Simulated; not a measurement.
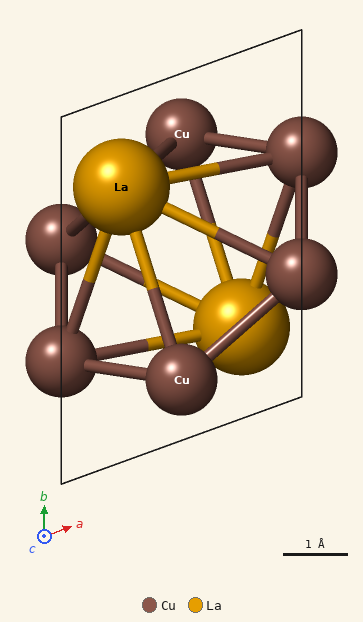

**Figure 1.** The structure (ball-and-stick view of the reduced cell, along the c axis). An atom can appear more than once, as a periodic image.

**Single-point calculation, with input and output: LaCu₂**

LaCu₂ (Cmmm, 6 atoms in the cell), computed with DFT, PBE, plane waves, PAW, spin-polarised.

The structure derives from a Materials Project entry.

**Output**
```
Engine: dft, aarch64-unknown-linux-gnu
Pseudopotentials: kind: paw
Pseudopotential: Cu, paw, valence charge 19, recommended cutoff 420 eV (normal), Cu.paw
Pseudopotential: La, paw, valence charge 11, recommended cutoff 420 eV (normal), La.paw
Functional definition: PBE
  parameter kappa = 0.804
  parameter beta = 0.06672455060314922
  exchange = pbe_x(kappa = kappa, mu = beta*pi^2/3)
  correlation = pbe_c(beta = beta)
Crystal: 6 atoms, lattice volume = 125.839 Å³
Basis set: ecut = 420 eV, 2439 PW (Γ), exchange–correlation on 80×80×80 points (8 copies of the dense FFT grid, shifted against one another)
Bands: 59, of which v1, the nominal top of the filled ones, is band 49 counted from 1 (48 counted from 0)
Symmetry: 8 space group operations
Space group: Imma (ITA 74), of the structure as read, at distance tolerance 5.0e-5 Å
k-points: 95 of 512
Non-local potential: Cu, projectors of the file, l = 0: 3, l = 1: 2, l = 2: 3, l = 3: 1
Non-local potential: La, projectors of the file, l = 0: 3, l = 1: 2, l = 2: 2, l = 3: 3
PAW form: soft (Blöchl's): semilocal exchange-correlation on the pseudo side does not see the compensation charge
PAW one-centre angular grid: Cu, 590 points (default); XC on 64 Gauss nodes
PAW one-centre angular grid: La, 590 points (default); XC on 64 Gauss nodes
Initial density: superposition of atomic densities (chi_scale 0.1, normalization cell, long waves kept (reshape's long-wave potential 0.00 eV rms))
Initial wavefunctions: pseudopotential atomic-orbital guess
Functional: x = pbe(κ = 0.804, μ = 0.2195149727645171), c = pbe(β = 0.06672455060314922)
SCF iter   1: F=—  HF=-39045.183259 eV  |F-HF|=—  |Δ(HF+E_count)|=         —  Δρ=7.27e-1 (↑7.27e-1 ↓7.27e-1)  dr2=3.01e3  dr2_m=0.00e0  M=0.000 μB ∫|m|=0.000 μB  β_m=0.30  ethr=3.10e-3  ⟨swp⟩=5.8  Hψ=19358  notcnv=0
preconditioner: auto → Kerker (q_TF=auto, 2.617 Å⁻¹)  [metal: Δε(μ)=0.001 eV  Ē_g=5.009 eV  σ=0.050 eV  W_gap=0.01  n_scr=40 (ndim 8)  ℏωp=26.1 eV  f_vac=0.000  D(μ)=40.33/eV (n_scr^D=928)]
spin=Collinear: Kerker preconditioning applied to the charge; magnetization (m = ρ↑ − ρ↓) channel mixes plain (no charge-response kernel on spin).
SCF iter   2: F=—  HF=-39146.447465 eV  |F-HF|=—  |Δ(HF+E_count)|=    1.01e2  Δρ=3.10e-1 (↑3.10e-1 ↓3.10e-1)  dr2=2.84e2  dr2_m=0.00e0  M=0.000 μB ∫|m|=0.000 μB  β_m=0.26  ethr=3.10e-3  ⟨swp⟩=11.4  Hψ=40869  notcnv=0  defer=113
SCF iter   3: F=—  HF=-39044.207584 eV  |F-HF|=—  |Δ(HF+E_count)|=    1.02e2  Δρ=1.86e-1 (↑1.86e-1 ↓1.86e-1)  dr2=1.22e2  dr2_m=0.00e0  M=0.000 μB ∫|m|=0.000 μB  β_m=0.43  ethr=3.10e-3  ⟨swp⟩=5.7  Hψ=16416  notcnv=0  defer=233
SCF iter   4: F=—  HF=-39013.571511 eV  |F-HF|=—  |Δ(HF+E_count)|=    3.06e1  Δρ=7.71e-2 (↑7.71e-2 ↓7.71e-2)  dr2=3.17e1  dr2_m=0.00e0  M=0.000 μB ∫|m|=0.000 μB  β_m=0.64  ethr=3.10e-3  ⟨swp⟩=5.8  Hψ=16365  notcnv=0  defer=240
SCF iter   5: F=—  HF=-39011.212524 eV  |F-HF|=—  |Δ(HF+E_count)|=    2.36e0  Δρ=8.71e-2 (↑8.71e-2 ↓8.71e-2)  dr2=3.24e1  dr2_m=0.00e0  M=0.000 μB ∫|m|=0.000 μB  β_m=0.58  ethr=3.10e-3  ⟨swp⟩=4.2  Hψ=11230  notcnv=0  defer=304
SCF iter   6: F=—  HF=-39006.713666 eV  |F-HF|=—  |Δ(HF+E_count)|=    4.50e0  Δρ=5.27e-2 (↑5.27e-2 ↓5.27e-2)  dr2=1.50e1  dr2_m=0.00e0  M=0.000 μB ∫|m|=0.000 μB  β_m=0.79  ethr=3.10e-3  ⟨swp⟩=3.9  Hψ=10212  notcnv=0  defer=371
SCF iter   7: F=—  HF=-39004.759832 eV  |F-HF|=—  |Δ(HF+E_count)|=    1.95e0  Δρ=3.58e-2 (↑3.58e-2 ↓3.58e-2)  dr2=7.96e0  dr2_m=0.00e0  M=0.000 μB ∫|m|=0.000 μB  β_m=0.69  ethr=3.10e-3  ⟨swp⟩=4.1  Hψ=10179  notcnv=0  defer=432
SCF iter   8: F=—  HF=-39003.701816 eV  |F-HF|=—  |Δ(HF+E_count)|=    1.06e0  Δρ=2.63e-2 (↑2.63e-2 ↓2.63e-2)  dr2=4.61e0  dr2_m=0.00e0  M=0.000 μB ∫|m|=0.000 μB  β_m=0.57  ethr=3.10e-3  ⟨swp⟩=3.7  Hψ=6250  notcnv=0  defer=432
SCF iter   9: F=—  HF=-38997.736426 eV  |F-HF|=—  |Δ(HF+E_count)|=    5.97e0  Δρ=4.72e-2 (↑2.88e-2 ↓4.72e-2)  dr2=7.92e-1  dr2_m=1.56e0  M=5.828 μB ∫|m|=5.828 μB  ethr=3.10e-3  ⟨swp⟩=5.3  Hψ=11184  notcnv=0  defer=492
Mixer restart at iter 9: flushing history
SCF iter  10: F=—  HF=-39001.531545 eV  |F-HF|=—  |Δ(HF+E_count)|=         —  Δρ=3.72e-2 (↑3.18e-2 ↓3.72e-2)  dr2=2.80e-1  dr2_m=1.34e0  M=1.669 μB ∫|m|=1.707 μB  β_m=0.57  ethr=8.08e-4  ⟨swp⟩=6.0  Hψ=26773  notcnv=0  defer=880
SCF iter  11: F=—  HF=-39001.947445 eV  |F-HF|=—  |Δ(HF+E_count)|=   4.16e-1  Δρ=2.03e-2 (↑2.03e-2 ↓1.37e-2)  dr2=7.54e-2  dr2_m=3.20e-1  M=1.035 μB ∫|m|=1.149 μB  β_m=0.79  ethr=2.85e-4  ⟨swp⟩=6.8  Hψ=25965  notcnv=0  defer=911
SCF iter  12: F=—  HF=-39002.485138 eV  |F-HF|=—  |Δ(HF+E_count)|=   5.38e-1  Δρ=2.13e-2 (↑2.13e-2 ↓2.00e-2)  dr2=1.31e0  dr2_m=5.90e-3  M=0.371 μB ∫|m|=0.458 μB  β_m=0.53  ethr=7.69e-5  ⟨swp⟩=4.9  Hψ=28215  notcnv=0  defer=931  recentre
SCF iter  13: F=—  HF=-39002.189531 eV  |F-HF|=—  |Δ(HF+E_count)|=   2.96e-1  Δρ=2.57e-3 (↑2.10e-3 ↓2.57e-3)  dr2=2.09e-3  dr2_m=5.65e-3  M=0.303 μB ∫|m|=0.420 μB  β_m=0.77  ethr=7.69e-5  ⟨swp⟩=4.4  Hψ=26617  notcnv=0  defer=941
SCF iter  14: F=—  HF=-39002.215415 eV  |F-HF|=—  |Δ(HF+E_count)|=   2.59e-2  Δρ=1.01e-3 (↑6.97e-4 ↓1.01e-3)  dr2=8.10e-4  dr2_m=6.42e-4  M=0.075 μB ∫|m|=0.117 μB  β_m=0.88  ethr=2.13e-6  ⟨swp⟩=3.0  Hψ=21950  notcnv=0  defer=967
Mixer restart at iter 14: flushing history
SCF iter  15: F=—  HF=-39002.218088 eV  |F-HF|=—  |Δ(HF+E_count)|=         —  Δρ=1.40e-4 (↑1.40e-4 ↓1.40e-4)  dr2=7.58e-5  dr2_m=0.00e0  M=0.000 μB ∫|m|=0.000 μB  β_m=0.88  ethr=8.27e-7  ⟨swp⟩=8.8  Hψ=18664  notcnv=0  defer=349
SCF iter  16: F=—  HF=-39002.218114 eV  |F-HF|=—  |Δ(HF+E_count)|=   2.61e-5  Δρ=2.00e-4 (↑2.00e-4 ↓2.00e-4)  dr2=1.16e-4  dr2_m=0.00e0  M=0.000 μB ∫|m|=0.000 μB  β_m=0.88  ethr=7.74e-8  ⟨swp⟩=2.0  Hψ=11058  notcnv=0  defer=341
SCF iter  17: F=—  HF=-39002.218098 eV  |F-HF|=—  |Δ(HF+E_count)|=   1.56e-5  Δρ=1.71e-4 (↑1.71e-4 ↓1.71e-4)  dr2=1.00e-4  dr2_m=0.00e0  M=0.000 μB ∫|m|=0.000 μB  β_m=0.68  ethr=7.74e-8  ⟨swp⟩=2.0  Hψ=9769  notcnv=0  defer=341
SCF iter  18: F=—  HF=-39002.218084 eV  |F-HF|=—  |Δ(HF+E_count)|=   1.38e-5  Δρ=6.38e-5 (↑6.38e-5 ↓6.38e-5)  dr2=1.45e-5  dr2_m=0.00e0  M=0.000 μB ∫|m|=0.000 μB  β_m=0.55  ethr=7.74e-8  ⟨swp⟩=2.0  Hψ=6531  notcnv=0  defer=341
SCF iter  19: F=—  HF=-39002.218082 eV  |F-HF|=—  |Δ(HF+E_count)|=   2.66e-6  Δρ=9.84e-6 (↑9.84e-6 ↓9.84e-6)  dr2=4.81e-7  dr2_m=0.00e0  M=0.000 μB ∫|m|=0.000 μB  β_m=0.78  ethr=1.48e-8  ⟨swp⟩=2.0  Hψ=7166  notcnv=0  defer=341
iter 20 met the thresholds in force, and the SCF goes on: an eigenvalue changes by 0.64 meV, over its tolerance of 0.50 meV (output.eigenvalues, Limitations)
SCF iter  20: F=-39002.218082 eV  HF=-39002.218082 eV  |F-HF|=3.82e-8  |Δ(HF+E_count)|=   6.84e-8  Δρ=3.33e-6 (↑3.33e-6 ↓3.33e-6)  dr2=4.72e-8  dr2_m=0.00e0  M=0.000 μB ∫|m|=0.000 μB  β_m=0.87  ethr=1.02e-10  ⟨swp⟩=12.2  Hψ=30847  notcnv=0
SCF iter  21: F=-39002.218082 eV  HF=-39002.218082 eV  |F-HF|=1.15e-9  |Δ(HF+E_count)|=   3.06e-9  Δρ=6.31e-7 (↑6.31e-7 ↓6.31e-7)  dr2=1.75e-9  dr2_m=0.00e0  M=0.000 μB ∫|m|=0.000 μB  ethr=4.82e-11  ⟨swp⟩=2.0  Hψ=16489  notcnv=0
SCF 1 converged in 21 iterations: F = -39002.218082 eV  dr2 = 1.75e-9
  greatest PAW one-centre occupation: 1.000 electrons in one spin orbital (limit 2), on the Cu atom at site 3 (counted from 0), in its partial waves of l = 0
```

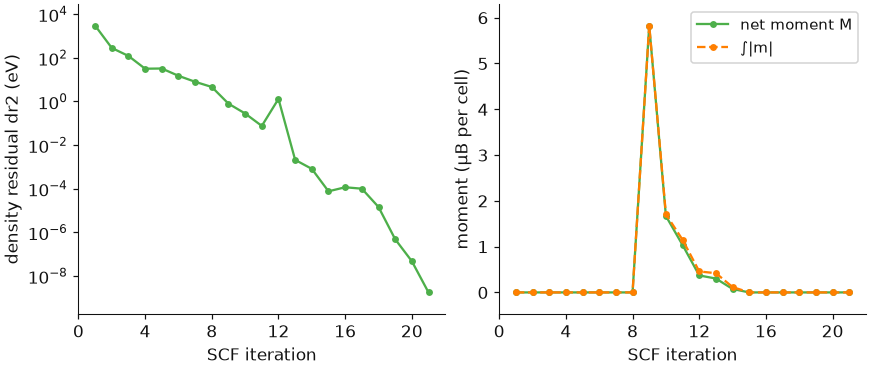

**Figure 2.** Convergence of the self-consistent field: density residual dr2 and magnetic moment against the SCF iteration. The residual comes down, with one marked jump up, by a factor of about 15, at step 12. The net moment starts and ends at 0.0 μB per cell, with excursions between 0.0 and 5.8 on the way, and ∫|m| falls to zero.

```
SCF converged after 21 iterations
an eigenvalue changed by more than its tolerance at an iteration that met the thresholds in force, so the SCF went on 1 time: the last check found none over its tolerance
Magnetization: 0.0000 μB (49.0000 up, 49.0000 down)
Absolute magnetization: 0.0000 μB (∫|ρ↑−ρ↓|)
Spin contamination: 0.0000 ħ² per cell (⟨S²⟩ above its minimum at these occupations)
Per-site moments (μB) at R_I (Å): [(0.0, 1.0325480329113554), (0.0, 1.0325480329113554), (0.0, 1.0325480329113554), (0.0, 1.0325480329113554), (0.0, 1.3004642437793104), (0.0, 1.3004642437793104)]
Free energy (F): -39002.218082 eV
Harris-Foulkes:  -39002.218082 eV  (|F-HF|=1.15e-9)
Internal energy: -39002.214387 eV  (E = F + TS)
E sigma→0 (E₀):  -39002.216234 eV
Entropy (-TS):   -0.003695 eV (-0.616 meV/atom)
Fermi energy:    12.751935 eV
--- Per-component energies (eV) ---
  E_band       = -1808.588232
  E_kinetic    = 1583.405036
  E_local      = -22045.010183  (includes V_loc(G=0)·N_el)
  E_nonlocal   = 1741.310751
  E_hartree    = 9795.756281
  E_xc         = -635.245059
  E_vxc        = -754.942379  (∫ρ·V_xc dr)
  E_paw        = -17478.815667  (= ΣΔE_a)
  E_vpaw       = -1924.858732  (= ΣTr[D̂ρ^β])
  E_aug_tail   = 0.001120  (compensation charges beyond the density's cutoff)
  E_ewald      = -11963.616667
  E_smearing   = -0.003695  (= −TS)
  E_closure    = -0.000000  (closes the sum)
  Σ components = -39002.218082   (vs F -39002.218082, Δ=0.00e0)
--- Forces (eV/Å), atoms counted from 1 ---
  atom   1  Cu     0.00000000     0.00005030    -0.00233544
  atom   2  Cu     0.00000000    -0.00005030     0.00233544
  atom   3  Cu     0.00000000     0.00005030     0.00233544
  atom   4  Cu     0.00000000    -0.00005030    -0.00233544
  atom   5  La     0.00000000    -0.00000000    -0.00012175
  atom   6  La     0.00000000     0.00000000     0.00012175
  max |Σ_I F_I| component: 1.73e-18 eV/Å
--- Stress (GPa, compression-positive) ---
        0.008613      -0.000000      -0.000000
       -0.000000       0.072403      -0.000000
       -0.000000      -0.000000      -0.016879
  P = ⅓ Tr σ = 0.0214 GPa (0.214 kbar)
--- Band table (eV; the first three rows and the last of 190) ---
  k-point 0 ↑: bands = ["-100.0197", "-100.0168", "-100.0137", "-100.0107", "-57.4063", "-57.4033", "-57.4000", "-57.3971", "-57.3946", "-57.3939", "-57.3907", "-57.3810", "-57.3604", "-57.3556", "-57.3525", "-57.3466", "-19.9567", "-19.8846", "-4.0238", "-3.7839", "-3.5553", "-3.5527", "-3.5521", "-3.4306", "6.3646", "8.0446", "8.9294", "9.0508", "9.2357", "9.2811", "9.4654", "9.5301", "9.5308", "9.5592", "9.5862", "9.7141", "9.7647", "9.9714", "9.9835", "10.0502", "10.0998", "10.1252", "10.1347", "10.2258", "10.4642", "10.8001", "11.7837", "12.1506", "12.1967", "12.9280", "13.0419", "13.2767", "13.7781", "14.3126", "14.4303", "14.6098", "14.6742", "14.6756", "14.6867"]
  k-point 1 ↑: bands = ["-100.0195", "-100.0166", "-100.0139", "-100.0110", "-57.4061", "-57.4021", "-57.3998", "-57.3969", "-57.3952", "-57.3941", "-57.3910", "-57.3798", "-57.3642", "-57.3564", "-57.3502", "-57.3464", "-19.9519", "-19.8855", "-3.9978", "-3.7748", "-3.5955", "-3.5900", "-3.5578", "-3.4552", "6.6015", "8.1882", "9.0070", "9.0143", "9.2328", "9.2686", "9.4193", "9.4320", "9.5154", "9.5249", "9.5682", "9.8269", "9.8403", "9.9351", "9.9510", "10.0441", "10.1118", "10.1340", "10.1623", "10.2644", "10.4110", "10.8049", "10.8507", "12.3737", "12.7604", "13.0665", "13.1671", "13.3294", "13.5817", "14.3465", "14.4669", "14.6000", "14.6587", "14.6684", "14.6777"]
  k-point 2 ↑: bands = ["-100.0189", "-100.0159", "-100.0146", "-100.0116", "-57.4053", "-57.3991", "-57.3987", "-57.3968", "-57.3962", "-57.3948", "-57.3917", "-57.3766", "-57.3711", "-57.3588", "-57.3472", "-57.3458", "-19.9391", "-19.8887", "-3.9271", "-3.7476", "-3.6937", "-3.6750", "-3.5764", "-3.5211", "7.2227", "8.5595", "8.9696", "9.1203", "9.2016", "9.2387", "9.2472", "9.2544", "9.4525", "9.5031", "9.6909", "9.8413", "9.8860", "9.9096", "10.0163", "10.0292", "10.0622", "10.1489", "10.2383", "10.3257", "10.3331", "10.3404", "10.7885", "12.2430", "12.8682", "13.1499", "13.2633", "13.4394", "13.5702", "14.2135", "14.5246", "14.5770", "14.6601", "14.6978", "14.7046"]
  k-point 94 ↓: bands = ["-100.0197", "-100.0168", "-100.0137", "-100.0107", "-57.4063", "-57.4033", "-57.4002", "-57.3970", "-57.3946", "-57.3938", "-57.3909", "-57.3810", "-57.3604", "-57.3556", "-57.3526", "-57.3467", "-19.9328", "-19.9055", "-4.1232", "-3.9143", "-3.6249", "-3.4791", "-3.4777", "-3.3995", "8.3445", "8.6148", "8.9174", "9.1408", "9.1789", "9.1917", "9.2546", "9.2959", "9.3007", "9.3434", "9.6314", "9.6500", "9.6686", "9.7124", "9.7429", "9.9430", "10.1663", "10.2079", "10.2533", "10.2636", "10.2979", "10.3149", "10.4378", "11.0726", "13.3560", "13.8656", "14.2189", "14.2232", "14.2457", "14.3111", "14.5894", "14.6161", "14.6196", "14.6483", "14.8057"]
```

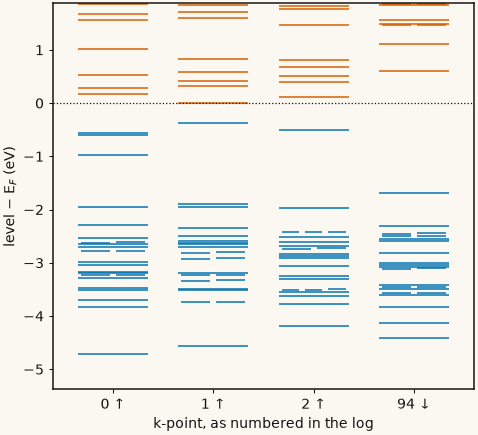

**Figure 3.** Kohn–Sham levels near the Fermi level (dotted) at the few k-points that the log prints; levels within 0.02 eV of each other stand side by side. The system is metallic on the full mesh.

The run was set up as follows.

**Input**
```yaml
crystal:
  lattice:
    - [-2.154580371, 3.8586631639, 3.784049646]
    - [2.154580371, -3.8586631639, 3.784049646]
    - [2.154580371, 3.8586631639, -3.784049646]
  atoms:
    - { symbol: Cu, position: [0.8341616031, 0.3341807806, 0.4999808225] }
    - { symbol: Cu, position: [0.1658383969, 0.6658192194, 0.5000191775] }
    - { symbol: Cu, position: [0.6658000418, 0.6658192194, -1.91775e-05] }
    - { symbol: Cu, position: [0.3341999582, 0.3341807806, 1.0000191775] }
    - { symbol: La, position: [0.750016407, 1.000016407, 0.75] }
    - { symbol: La, position: [0.249983593, -1.6407e-05, 0.25] }
basis:
  ecutwfc: 420
kpoints:
  mp_grid: { grid: [8, 8, 8] }
hamiltonian:
  xc: pbe
scf:
  occupations: { method: gaussian, width: 0.05 }
output:
  forces: true
  eigenvalues: true
  stress: true
magnetization:
  spin_polarized: true
```

Launched with:
```bash
dft run input.yaml --threads 8 --pin off --max-ram 14336MiB --backend cpu --events-out ev --progress --plain --runs-dir out
```

**Key numbers**

| quantity | value |
| --- | --- |
| outcome | converged |
| space group (tolerance 0.01 Å) | Cmmm (65) |
| electrons treated | 98 |
| free energy | −39002.2181 eV |
| Fermi energy | 12.752 eV |
| gap on the k-point mesh | none (metallic) |
| net moment of the cell | 0.00 μB |
| integrated absolute moment | 0.00 μB |
| pressure | 0.02 GPa |
| largest force (length of the vector) | 0.002 eV/Å |
| hardware | 8 threads of Arm Neoverse V2, 24 GiB of memory available, shared host |
| wall time | 20 s (CPU time 2.5 min) |
| peak memory | 1.3 GiB |

Settings chosen away from the usual ones: magnetization set to {"spin_polarized": true}. The program warns: spin is on but no starting moments are given.
